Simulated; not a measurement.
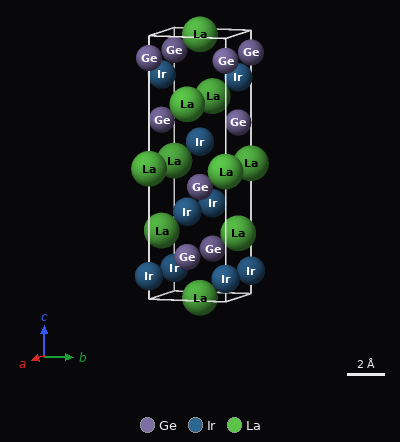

**Figure 1.** The structure as given in the input (spheres-only view of the cell 2 times as large as that of the calculation, set on its symmetry axes, seen slightly off an axis). An atom can appear more than once, as a periodic image.

Run report: LaGeIr, single-point calculation

LaGeIr (6 atoms in the cell), computed with DFT, PBE, plane waves, PAW, no spin polarisation.

The structure derives from a Materials Project entry.

### Input
```yaml
crystal:
  lattice:
    - [-2.1884877023, 2.1884877023, 7.1897955113]
    - [2.1884877023, -2.1884877023, 7.1897955113]
    - [2.1884877023, 2.1884877023, -7.1897955113]
  atoms:
    - { symbol: Ge, position: [0.6657030104, 0.1657030104, 0.5] }
    - { symbol: Ge, position: [0.9157030104, 0.9157030104, 0.0] }
    - { symbol: Ir, position: [0.8374443688, 0.3374443688, 0.5] }
    - { symbol: Ir, position: [0.0874443688, 0.0874443688, 0.0] }
    - { symbol: La, position: [0.2448526208, 0.7448526208, 0.5] }
    - { symbol: La, position: [0.4948526208, 0.4948526208, 0.0] }
basis:
  ecutwfc: 420
kpoints:
  mp_grid: { grid: [3, 3, 3] }
hamiltonian:
  xc: pbe
scf:
  occupations: { method: gaussian, width: 0.05 }
output:
  forces: true
  eigenvalues: true
  stress: true
```

Run on 8 threads of Intel Xeon (Sapphire Rapids), 32 GiB of memory available, shared host.

Command:
```bash
dft run input.yaml --threads 8 --pin off --max-ram 14336MiB --backend cpu --events-out ev --progress --plain --runs-dir out
```

### What the program printed
```
basis.fft_grid_basis auto: the FFT boxes are laid along the combinations [[1, 0, 1], [0, 1, 1], [0, 0, 1]] of the cell's own vectors, 4.377, 4.377 and 7.828 Å long. The dense box has 30×30×54 points. Along the cell's own vectors, as sized, it would have 54×54×54, 3.24 times as many. Of the 8 symmetry operations that the crystal satisfies within crystal.symmetry.tolerance (time reversal apart; of a slab, those that keep its plane) the dense box along the cell's own vectors carries 8, and the one as laid loses 6 of those. basis.fft_grid_basis: typed keeps the cell's own vectors: state it where this run's energies or levels are differenced outside the engine with another run's, or held beside a run that keeps those vectors.
Engine: dft, x86_64-unknown-linux-gnu
Pseudopotentials: kind: paw
Pseudopotential: Ge, paw, valence charge 14, recommended cutoff 420 eV (normal), Ge.paw
Pseudopotential: Ir, paw, valence charge 17, recommended cutoff 420 eV (normal), Ir.paw
Pseudopotential: La, paw, valence charge 11, recommended cutoff 420 eV (normal), La.paw
Functional definition: PBE
  parameter kappa = 0.804
  parameter beta = 0.06672455060314922
  exchange = pbe_x(kappa = kappa, mu = beta*pi^2/3)
  correlation = pbe_c(beta = beta)
Crystal: 6 atoms, lattice volume = 137.741 Å³
Basis set: ecut = 420 eV, 2729 PW (Γ), FFT grids on a1+a3, a2+a3, a3, exchange–correlation on 60×60×108 points (8 copies of the dense FFT grid, shifted against one another)
Bands: 51, of which v1, the nominal top of the filled ones, is band 42 counted from 1 (41 counted from 0)
Symmetry: 8 space group operations
Space group: I41md (ITA 109), of the structure as read, at distance tolerance 5.2e-5 Å
k-points: 6 of 27 (time reversal used)
Non-local potential: Ge, projectors of the file, l = 0: 2, l = 1: 2, l = 2: 3, l = 3: 1
Non-local potential: Ir, projectors of the file, l = 0: 3, l = 1: 2, l = 2: 2, l = 3: 1
Non-local potential: La, projectors of the file, l = 0: 3, l = 1: 2, l = 2: 2, l = 3: 3
PAW form: soft (Blöchl's): semilocal exchange-correlation on the pseudo side does not see the compensation charge
PAW one-centre angular grid: Ge, 590 points (default); XC on 64 Gauss nodes
PAW one-centre angular grid: Ir, 590 points (default); XC on 64 Gauss nodes
PAW one-centre angular grid: La, 590 points (default); XC on 64 Gauss nodes
Initial density: superposition of atomic densities (neutral atoms: chi_scale 0, normalization atom), corrected by the library's trained network
Initial wavefunctions: pseudopotential atomic-orbital guess
Functional: x = pbe(κ = 0.804, μ = 0.2195149727645171), c = pbe(β = 0.06672455060314922)
SCF iter   1: F=—  HF=-44965.734281 eV  |F-HF|=—  |Δ(HF+E_count)|=         —  Δρ=4.35e-3  dr2=1.92e-2  ethr=1.77e-3  ⟨swp⟩=6.2  Hψ=1071  notcnv=0
preconditioner: auto → Resta (q_TF=auto, 2.512 Å⁻¹)  ε∞=4.4  [insulator: Δε(μ)=0.283 eV  Ē_g=13.780 eV  σ=0.050 eV  W_gap=0.92  n_scr=32 (ndim 8)  ℏωp=25.3 eV  f_vac=0.000  D(μ)=4.14/eV (n_scr^D=32)  ε∞_Penn≈4.4]
SCF iter   2: F=—  HF=-44965.735276 eV  |F-HF|=—  |Δ(HF+E_count)|=   9.95e-4  Δρ=2.48e-3  dr2=6.11e-3  ethr=2.28e-5  ⟨swp⟩=2.7  Hψ=730  notcnv=0  defer=26
SCF iter   3: F=—  HF=-44965.735485 eV  |F-HF|=—  |Δ(HF+E_count)|=   2.10e-4  Δρ=6.84e-4  dr2=1.03e-3  ethr=7.27e-6  ⟨swp⟩=2.2  Hψ=396  notcnv=0  defer=14
automatic band count: iteration 3 solves 49 bands in place of 51: the levels show a gap, and the empty bands left out lie too high to hold charge; the band table lists the bands solved (type scf.n_extra_bands for more)
SCF iter   4: F=—  HF=-44965.735456 eV  |F-HF|=—  |Δ(HF+E_count)|=   2.93e-5  Δρ=2.14e-4  dr2=5.72e-5  ethr=1.23e-6  ⟨swp⟩=2.0  Hψ=469  notcnv=0  defer=14
SCF iter   5: F=—  HF=-44965.735491 eV  |F-HF|=—  |Δ(HF+E_count)|=   3.49e-5  Δρ=5.90e-5  dr2=5.09e-6  ethr=6.81e-8  ⟨swp⟩=2.0  Hψ=522  notcnv=0  defer=14
SCF iter   6: F=—  HF=-44965.735492 eV  |F-HF|=—  |Δ(HF+E_count)|=   6.17e-7  Δρ=2.64e-5  dr2=8.11e-7  ethr=6.06e-9  ⟨swp⟩=2.0  Hψ=480  notcnv=0  defer=14
SCF iter   7: F=—  HF=-44965.735491 eV  |F-HF|=—  |Δ(HF+E_count)|=   5.45e-7  Δρ=9.66e-6  dr2=1.15e-7  ethr=9.66e-10  ⟨swp⟩=2.7  Hψ=566  notcnv=0  defer=14
SCF iter   8: F=-44965.735491 eV  HF=-44965.735491 eV  |F-HF|=6.11e-10  |Δ(HF+E_count)|=   1.12e-8  Δρ=1.23e-6  dr2=1.69e-9  ethr=1.19e-10  ⟨swp⟩=12.3  Hψ=1311  notcnv=0
SCF 1 converged in 8 iterations: F = -44965.735491 eV  dr2 = 1.69e-9
  greatest PAW one-centre occupation: 1.000 electrons in one spin orbital (limit 2), on the Ir atom at site 3 (counted from 0), in its partial waves of l = 0
SCF converged after 8 iterations
Free energy (F): -44965.735491 eV
Harris-Foulkes:  -44965.735491 eV  (|F-HF|=6.11e-10)
Internal energy: -44965.730259 eV  (E = F + TS)
E sigma→0 (E₀):  -44965.732875 eV
Entropy (-TS):   -0.005232 eV (-0.872 meV/atom)
Fermi energy:    13.856741 eV
--- Per-component energies (eV) ---
  E_band       = -694.378614
  E_kinetic    = 1854.108585
  E_local      = -9314.466107  (includes V_loc(G=0)·N_el)
  E_nonlocal   = 1178.455063
  E_hartree    = 3916.634971
  E_xc         = -965.981009
  E_vxc        = -1024.768607  (∫ρ·V_xc dr)
  E_paw        = -33322.197184  (= ΣΔE_a)
  E_vpaw       = -1220.977208  (= ΣTr[D̂ρ^β])
  E_aug_tail   = 0.000731  (compensation charges beyond the density's cutoff)
  E_ewald      = -8312.285310
  E_smearing   = -0.005232  (= −TS)
  E_closure    = 0.000000  (closes the sum)
  Σ components = -44965.735491   (vs F -44965.735491, Δ=0.00e0)
--- Forces (eV/Å), atoms counted from 1 ---
  atom   1  Ge    -0.00000000    -0.00000000    -0.18990594
  atom   2  Ge    -0.00000000     0.00000000    -0.18990594
  atom   3  Ir     0.00000000     0.00000000     0.21571763
  atom   4  Ir     0.00000000     0.00000000     0.21571763
  atom   5  La     0.00000000     0.00000000    -0.02581274
  atom   6  La    -0.00000000    -0.00000000    -0.02581274
  max |Σ_I F_I| component: 2.09e-6 eV/Å
--- Stress (GPa, compression-positive) ---
        0.718763       0.000000       0.000000
        0.000000       0.718763       0.000000
        0.000000       0.000000      -1.074970
  P = ⅓ Tr σ = 0.1209 GPa (1.209 kbar)
--- Band table (eV; the first three rows and the last of 6) ---
  k-point 0: bands = ["-77.6484", "-77.6484", "-34.6496", "-34.6462", "-34.6394", "-34.6394", "-34.4281", "-34.4281", "-18.6221", "-18.5844", "-10.2340", "-10.2315", "-10.2076", "-10.2076", "-10.1986", "-10.1977", "-10.1756", "-10.1654", "-10.1609", "-10.1609", "-2.6975", "-2.3007", "-2.3007", "-2.2594", "-2.2594", "-2.2089", "3.8751", "5.3228", "9.0539", "9.5839", "10.2885", "10.2885", "10.8439", "11.0566", "11.3640", "11.3640", "11.4508", "11.8099", "12.1525", "13.4561", "13.4561", "14.4533", "14.4758", "14.4758", "14.8766", "15.0739", "15.8881", "15.8881", "16.0661"]
  k-point 1: bands = ["-77.6484", "-77.6484", "-34.6484", "-34.6467", "-34.6405", "-34.6404", "-34.4289", "-34.4288", "-18.5949", "-18.5786", "-10.2296", "-10.2282", "-10.2089", "-10.2076", "-10.1983", "-10.1977", "-10.1744", "-10.1687", "-10.1678", "-10.1677", "-2.5547", "-2.4943", "-2.4692", "-2.4285", "-2.3746", "-2.2423", "4.9106", "5.3243", "9.0387", "9.8304", "10.3298", "10.3425", "10.7539", "11.0964", "11.4436", "11.7283", "11.7584", "12.0042", "12.3697", "12.3835", "12.6152", "13.3168", "13.9187", "14.1525", "14.8754", "15.0899", "15.9436", "16.0057", "16.0403"]
  k-point 2: bands = ["-77.6484", "-77.6484", "-34.6488", "-34.6466", "-34.6405", "-34.6393", "-34.4289", "-34.4281", "-18.6057", "-18.5832", "-10.2318", "-10.2300", "-10.2079", "-10.2075", "-10.1994", "-10.1983", "-10.1747", "-10.1678", "-10.1670", "-10.1607", "-2.6063", "-2.5507", "-2.4248", "-2.2914", "-2.2487", "-2.2303", "4.6841", "5.3235", "9.0351", "9.9203", "9.9975", "10.3145", "10.7773", "10.8386", "11.1374", "11.4745", "11.7032", "11.9329", "12.1865", "12.2665", "13.4700", "13.4883", "14.3851", "14.6420", "15.1325", "15.4627", "15.8480", "15.9282", "16.0305"]
  k-point 5: bands = ["-77.6484", "-77.6484", "-34.6481", "-34.6473", "-34.6405", "-34.6393", "-34.4289", "-34.4281", "-18.5979", "-18.5910", "-10.2314", "-10.2306", "-10.2079", "-10.2076", "-10.1993", "-10.1983", "-10.1723", "-10.1698", "-10.1673", "-10.1607", "-2.6212", "-2.4980", "-2.4024", "-2.3130", "-2.3001", "-2.2213", "4.8612", "5.1332", "8.8957", "9.8727", "10.0016", "10.3876", "10.7988", "11.0929", "11.2667", "11.5527", "11.6042", "11.7712", "12.0310", "12.7706", "13.2673", "13.2978", "14.2935", "14.7225", "15.0210", "15.5917", "15.7565", "15.9496", "16.0226"]
```

### Results in brief

```csv
quantity,value
outcome,converged
space group (tolerance 0.01 Å),I4₁md (109)
electrons treated,84
free energy,−44965.7355 eV
Fermi energy,13.857 eV
gap on the k-point mesh,none (metallic)
pressure,0.12 GPa
largest force (length of the vector),0.216 eV/Å
wall time,0.67 s (CPU time 4 s)
peak memory,0.59 GiB
```

### Notes

Settings chosen away from the usual ones: kpoints.mp_grid.grid set to [3, 3, 3] (from [10, 10, 10]). These settings are looser than, or depart from, a standard set-up, so the numbers are not reference values for this system. Spin–orbit coupling is left out, which matters for Ir.
